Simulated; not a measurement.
# CdO: how the settings move a single-point run

Question: which choices in the input matter for CdO?

Computed with an electronic-structure code (reference: DFT, LDA, all-electron LAPW, scalar-relativistic, unless a step's input says otherwise).

**What is known from experiment.**

**Q: What are the lattice constant and the bond length?**
A: An X-ray value quoted from earlier work gives $a = 4.695$ Å for the bulk [8]. Films grown by molecular-beam epitaxy (MBE) give $4.6845$ Å on m-plane sapphire, from the 220 reflection, and $4.6915$ Å on c-plane sapphire, from the 111 reflection [3]. Residual strain may explain why these are smaller. In powder at room temperature, Cd K-edge EXAFS finds Cd–O at $2.347 \pm 0.007$ Å and Cd–Cd at $3.329 \pm 0.006$ Å [1]. The first distance matches half the bulk cubic edge.

**Q: How large is the band gap?**
A: Photoemission on an epitaxial (100) film places the valence-band maximum, which lies away from $\Gamma$, $0.90 \pm 0.05$ eV below the minimum of the surface electron gas; the source takes this as the indirect gap [2]. The upper level is thus a surface subband, not the bulk band edge. Tauc plots of room-temperature transmission through MBE films on sapphire were read as indirect gaps of $2$ eV (c-plane) and $2.07$ eV (m-plane) [3]. These are unusually high against the accepted value of roughly $1$ eV, perhaps because weak indirect absorption is hard to isolate in a thin film. The photoemission value is the better guide, since it does not rest on extrapolating that absorption. The direct optical gap from the same transmission study is $2.42$ eV [3]; filling of the conduction band may have widened it.

**Q: What is known of the conduction-band mass?**
A: Angle-resolved photoemission on an MBE film on MgO(001) gives a band-edge mass of about $0.14\,m_0$ for the first subband of the surface accumulation layer [7]. The non-parabolic $k\cdot p$ fit uses a direct gap derived with a model potential, and the source notes that optical measurements give a slightly smaller mass for bulk electrons [7].

**Q: Where do the core levels lie?**
A: For the same type of film, the bulk components lie at $404.26 \pm 0.01$ eV (Cd $3d_{5/2}$) and $528.95 \pm 0.01$ eV (O $1s$) against the Fermi level [7]. The CdO components of an unetched sol-gel film lie at $404.3$ and $528.9$ eV, with C $1s$ set at $284.6$ eV [5]. A sputtered film gives about $404.56$ eV for Cd $3d_{5/2}$ [6]. Energy referencing may account for part of this spread. The Cd $3d$ splitting, free of that choice, is $6.75$ eV [5] or $6.80$ eV [6].

**Q: How does pressure shift the gap of a CdO/MgO superlattice?**
A: For a short-period superlattice on r-plane sapphire, a linear fit to room-temperature absorption gives a direct gap of $2.761 \pm 0.002$ eV at zero pressure, rising by $26 \pm 2$ meV/GPa [4]. These values describe the superlattice and should not be used for bulk CdO.

Sources

[1] "Local structural studies of the cubic Cd1–xCaxO system through Cd K-edge extended X-ray absorption spectroscopic studies" (2012, doi:10.1107/S0909049512018419)
[2] "On the Origin of the Two-Dimensional Electron Gas at the CdO (100) Surface" (2018, arXiv:1809.08057)
[3] "MBE grown preferentially oriented CdMgO alloy on m- and c-plane sapphire substrates" (2023, arXiv:2302.07030)
[4] "Pressure-dependent bandgap study of MBE grown {CdO/MgO} short period SLs using diamond anvil cell" (2024, arXiv:2402.08354)
[5] "High temperature mediated rocksalt to wurtzite phase transformation in cadmium oxide nano-sheets and their theoretical evidence" (2019, arXiv:1904.10735)
[6] "Fabrication of Nanosized Island-Like CdO Crystallites-Decorated TiO2 Rod Nanocomposites via a Combinational Methodology and Their Low-Concentration NO2 Gas-Sensing Behavior" (2017, doi:10.3390/ma10070778)
[7] "Three-dimensional band structure and surface electron accumulation of rs-CdxZn1−xO studied by angle-resolved photoemission spectroscopy" (2019, doi:10.1038/s41598-019-44423-9)
[8] "The Band-Gap Studies of Short-Period CdO/MgO Superlattices" (2021, doi:10.1186/s11671-021-03517-y)

This is context; the session makes no direct comparison.

## Step 1: The system as given

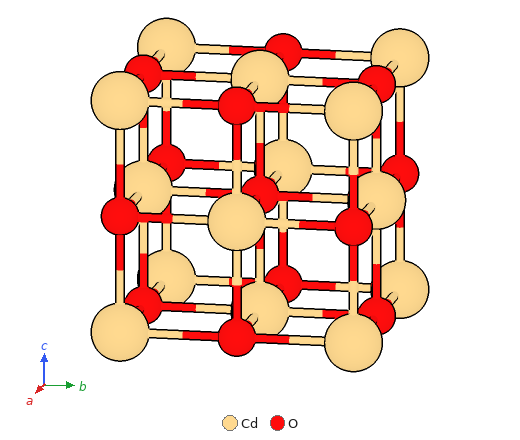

Start, viewed slightly off an axis; cadmium orange, oxygen red. Atoms on the faces are drawn again on the opposite ones. The cell drawn here is the conventional one.

Structure file:

```cif
data_structure
_symmetry_space_group_name_H-M 'P 1'
_symmetry_Int_Tables_number 1
_cell_length_a 3.3645
_cell_length_b 3.3645
_cell_length_c 3.3645
_cell_angle_alpha 60.000
_cell_angle_beta 60.000
_cell_angle_gamma 60.000
_cell_volume 26.93
loop_
_atom_site_label
_atom_site_type_symbol
_atom_site_fract_x
_atom_site_fract_y
_atom_site_fract_z
_atom_site_occupancy
Cd1 Cd 0.00000 0.00000 0.00000 1
O1 O 0.50000 0.50000 0.50000 1
```

## Step 2: Baseline

input.yaml

```yaml
crystal:
  lattice:
    - [0.0, 2.3790502541, 2.3790502541]
    - [2.3790502541, 0.0, 2.3790502541]
    - [2.3790502541, 2.3790502541, 0.0]
  atoms:
    - { symbol: Cd, position: [0.0, 0.0, 0.0] }
    - { symbol: O, position: [0.5, 0.5, 0.5] }
kpoints:
  mp_grid: { grid: [11, 11, 11] }
scf:
  occupations: { method: fermi_dirac, width: 0.02 }
hamiltonian:
  xc: lda
  pseudopotentials: { kind: all_electron, lapw: { basis_error: 0.0005 } }
output:
  forces: true
  stress: true
  eigenvalues: true
```

On the command line:

```bash
$ dft run input.yaml --threads 1 --pin off --max-ram 2048MiB --backend cpu --events-out ev --progress --plain --runs-dir out
```

From the output:

```text
[...]
Basis set: ecut = 320.3933435913057 eV, 339 PW (Γ), exchange–correlation at level 2
[...]
k-points: 56 of 1331
[...]
SCF iter   1: F=—  HF=-154136.482173 eV  |F-HF|=—  |Δ(HF+E_count)|=         —  Δρ=9.06e-2  dr2=3.12e0  ethr=8.22e-3  ⟨swp⟩=2.0  Hψ=7543  notcnv=0
preconditioner: auto → none  [insulator: Δε(μ)=0.990 eV  Ē_g=15.040 eV  σ=0.020 eV  W_gap=1.00  n_scr=14 (ndim 8)  ℏωp=30.4 eV  f_vac=0.008  D(μ)=0.00/eV (n_scr^D=0)  ε∞_Penn≈5.1]
SCF iter   2: F=—  HF=-154135.889342 eV  |F-HF|=—  |Δ(HF+E_count)|=   5.93e-1  Δρ=5.00e-2  dr2=7.79e-1  ethr=8.21e-3  ⟨swp⟩=3.0  Hψ=3875  notcnv=0
[...]
SCF iter   6: F=—  HF=-154134.794396 eV  |F-HF|=—  |Δ(HF+E_count)|=   5.38e-4  Δρ=9.59e-5  dr2=1.02e-6  ethr=2.98e-6  ⟨swp⟩=2.0  Hψ=3704  notcnv=0
SCF iter   7: F=-154134.794396 eV  HF=-154134.794396 eV  |F-HF|=8.41e-8  |Δ(HF+E_count)|=   3.02e-7  Δρ=1.27e-5  dr2=4.13e-8  ethr=2.69e-9  ⟨swp⟩=3.0  Hψ=3813  notcnv=0
[...]
SCF converged after 7 iterations
Free energy (F): -154134.794396 eV
[...]
E sigma→0 (E₀):  -154134.794320 eV
[...]
Fermi energy:    12.543386 eV
[...]
  P = ⅓ Tr σ = -10.6216 GPa (-106.216 kbar)
[...]
```

Run time: 8.6 s. Hardware: 1 thread of AMD EPYC 7R43 (Zen 3), shared host; peak memory 0.39 GiB.

## Step 3: Changing settings: mixing.algorithm msr1, mixing.beta 0.7, mixing.ndim 16

input.yaml, as its differences from that of step 2:

```diff
@@ -12,2 +12,3 @@
   occupations: { method: fermi_dirac, width: 0.02 }
+  mixing: { algorithm: msr1, beta: 0.7, ndim: 16 }
 hamiltonian:
```

On the command line:

```bash
$ dft run input.yaml --threads 1 --pin off --max-ram 2048MiB --backend cpu --events-out ev --progress --plain --runs-dir out
```

Standard output:

```text
LAPW: plane waves up to 9.170 Å⁻¹, error target 5.0e-4 eV per atom; small_component_spin mean_spin; O in spheres of 1.063 Å, 8 of its electrons in bands, Dirac shells []; Cd in spheres of 1.316 Å, 30 of its electrons in bands, Dirac shells []
Engine: dft
Pseudopotentials: kind: all_electron
Pseudopotential: Cd, LAPW, valence charge 30, Koelling and Harmon's equation, gaussian nucleus
Pseudopotential: O, LAPW, valence charge 8, Koelling and Harmon's equation, gaussian nucleus
Functional definition: SPW92
  exchange = slater_x
  correlation = pw_c
Crystal: 2 atoms, lattice volume = 26.930 Å³
Basis set: ecut = 320.3933435913057 eV, 339 PW (Γ), exchange–correlation at level 2
Bands: 23, of which v1, the nominal top of the filled ones, is band 19 counted from 1 (18 counted from 0)
Symmetry: 48 space group operations
Space group: Fm-3m (ITA 225), of the structure as read, at distance tolerance 3.0e-5 Å
k-points: 56 of 1331
Non-local potential: Cd, projectors of the file, none
Non-local potential: O, projectors of the file, none
Initial density: superposition of atomic densities (chi_scale 0.1, normalization cell, long waves kept (reshape's long-wave potential 0.00 eV rms))
Initial wavefunctions: plane waves of lowest kinetic energy (no species holds an atomic orbital)
Functional: x = slater, c = lda
iter 1 solved again at ethr=8.22e-3 eV; its pass at ethr=1.00e-1 eV (dr2=3.12e0 eV) is discarded
SCF iter   1: F=—  HF=-154136.482173 eV  |F-HF|=—  |Δ(HF+E_count)|=         —  Δρ=9.06e-2  dr2=3.12e0  ethr=8.22e-3  ⟨swp⟩=2.0  Hψ=7543  notcnv=0
preconditioner: auto → none  [insulator: Δε(μ)=0.990 eV  Ē_g=15.040 eV  σ=0.020 eV  W_gap=1.00  n_scr=14 (ndim 16)  ℏωp=30.4 eV  f_vac=0.008  D(μ)=0.00/eV (n_scr^D=0)  ε∞_Penn≈5.1]
SCF iter   2: F=—  HF=-154138.584085 eV  |F-HF|=—  |Δ(HF+E_count)|=    2.10e0  Δρ=1.10e-1  dr2=4.13e0  ethr=8.21e-3  ⟨swp⟩=3.0  Hψ=3930  notcnv=0  recentre
iter 3 solved again at ethr=3.52e-4 eV; its pass at ethr=8.21e-3 eV (dr2=1.34e-1 eV) is discarded
SCF iter   3: F=—  HF=-154134.838898 eV  |F-HF|=—  |Δ(HF+E_count)|=    3.75e0  Δρ=1.83e-2  dr2=1.34e-1  ethr=3.52e-4  ⟨swp⟩=2.0  Hψ=6593  notcnv=0
SCF iter   4: F=—  HF=-154134.804286 eV  |F-HF|=—  |Δ(HF+E_count)|=         —  Δρ=5.55e-3  dr2=1.23e-2  ethr=3.52e-4  ⟨swp⟩=2.0  Hψ=3918  notcnv=0
the basis was enlarged: its passes take 50.9 KiB over the memory plan, 1 of 1 planned eigensolver slots
SCF iter   5: F=—  HF=-154134.795510 eV  |F-HF|=—  |Δ(HF+E_count)|=   8.78e-3  Δρ=2.55e-3  dr2=2.55e-3  ethr=3.24e-5  ⟨swp⟩=2.0  Hψ=3886  notcnv=0
SCF iter   6: F=—  HF=-154134.794399 eV  |F-HF|=—  |Δ(HF+E_count)|=   1.11e-3  Δρ=1.30e-4  dr2=3.22e-6  ethr=6.71e-6  ⟨swp⟩=2.0  Hψ=3715  notcnv=0
SCF iter   7: F=—  HF=-154134.794396 eV  |F-HF|=—  |Δ(HF+E_count)|=   3.14e-6  Δρ=3.08e-5  dr2=3.53e-7  ethr=8.47e-9  ⟨swp⟩=2.8  Hψ=3756  notcnv=0
SCF iter   8: F=-154134.794396 eV  HF=-154134.794396 eV  |F-HF|=3.49e-10  |Δ(HF+E_count)|=   1.67e-7  Δρ=8.19e-7  dr2=2.22e-10  ethr=9.30e-10  ⟨swp⟩=2.0  Hψ=3697  notcnv=0
SCF 1 converged in 8 iterations: F = -154134.794396 eV  dr2 = 2.22e-10
SCF converged after 8 iterations
Free energy (F): -154134.794396 eV
Harris-Foulkes:  -154134.794396 eV  (|F-HF|=3.49e-10)
Internal energy: -154134.794244 eV  (E = F + TS)
E sigma→0 (E₀):  -154134.794320 eV
Entropy (-TS):   -0.000152 eV (-0.076 meV/atom)
Fermi energy:    12.543174 eV
--- Per-component energies (eV) ---
  E_band       = -5082.767646
  E_kinetic    = 161312.648492
  E_xc         = -4290.851480
  E_electrostatic = -311156.591255  (all electrons and nuclei)
  E_smearing   = -0.000152  (= −TS)
  E_closure    = 0.000000  (closes the sum)
  E_atoms      = -154125.463371  (free atoms, spherical and without spin; not in F)
  Σ components = -154134.794396   (vs F -154134.794396, Δ=0.00e0)
  Basis errors (estimates in eV, not in F): energy 1.7e-4 per atom: plane waves 1.5e-4 (8.3e-5 summed), levels above the bands 9.7e-278, relativity 3.4e-9, radial functions 1.7e-5, core shells 2.9e-8; eigenvalues (radial functions only) 5.5e-5; not estimated: angular momenta, meshes, grids; target (lapw.basis_error) 5.0e-4; muffin-tin radii O 1.063 Å, Cd 1.316 Å
--- Forces (eV/Å), atoms counted from 1 ---
  atom   1  Cd     0.00000000    -0.00000000     0.00000000
  atom   2  O      0.00000000    -0.00000000     0.00000000
  max |Σ_I F_I| component: 2.89e-30 eV/Å
--- Stress (GPa, compression-positive) ---
      -10.622888      -0.000000      -0.000000
       -0.000000     -10.622888      -0.000000
       -0.000000      -0.000000     -10.622888
  P = ⅓ Tr σ = -10.6229 GPa (-106.229 kbar)
--- Band table (eV; the first three rows and the last of 56) ---
  k-point 0: bands = ["-488.2879", "-375.3747", "-375.3747", "-375.3747", "-375.3633", "-375.3633", "-87.5929", "-48.7661", "-48.7661", "-48.7661", "-4.3554", "5.9132", "5.9132", "5.9132", "6.1888", "6.1888", "11.2328", "11.2328", "11.2328", "11.9045", "26.8316", "29.1293", "29.1293"]
  k-point 1: bands = ["-488.2879", "-375.3747", "-375.3747", "-375.3747", "-375.3633", "-375.3633", "-87.5929", "-48.7673", "-48.7663", "-48.7663", "-4.2996", "5.8830", "5.9280", "5.9280", "6.1363", "6.1363", "10.4063", "11.3405", "11.3405", "12.8457", "25.8792", "28.2651", "28.2651"]
  k-point 2: bands = ["-488.2879", "-375.3747", "-375.3747", "-375.3747", "-375.3633", "-375.3633", "-87.5927", "-48.7703", "-48.7668", "-48.7668", "-4.1460", "5.7711", "5.8557", "5.8557", "6.1213", "6.1213", "9.5459", "11.6201", "11.6201", "14.0640", "23.8349", "26.8754", "26.8754"]
  k-point 55: bands = ["-488.2879", "-375.3747", "-375.3747", "-375.3747", "-375.3633", "-375.3633", "-87.5919", "-48.7761", "-48.7754", "-48.7716", "-3.6211", "5.6650", "5.7981", "5.8675", "6.5447", "6.7022", "9.5343", "9.6490", "10.8398", "18.0624", "20.9028", "21.0098", "23.1847"]
```

Wall time 11 s (1 thread of AMD EPYC 7R43 (Zen 3), shared host); peak memory 0.41 GiB.

Same state: the changed mixing leaves the energy within 0.5 meV/atom. Cost: 8 SCF cycles against 7.

## Step 4: Comparison

```tsv
run	ending	energy change	pressure (GPa)	gap (eV)	force (eV/Å)	cycles	time
reference	converged	0	-10.6	0.00	0.00	7	8.6 s
1: mixing.algorithm msr1, mixing.beta 0.7, mixing.ndim 16	converged	0.0 meV/atom	-10.6	0.00	0.00	8	11 s
```

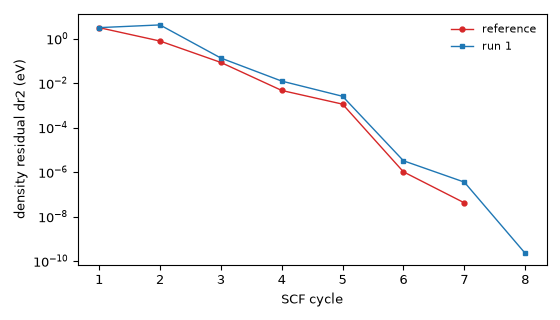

Residual by cycle in the longest SCF loop of each run; runs are numbered as in the table.

**Reading.** With the changed mixing the energy agrees within 0.5 meV/atom. Cost: 8 SCF cycles against 7. Semilocal functionals close small gaps, so the missing gap need not be the real solid's.
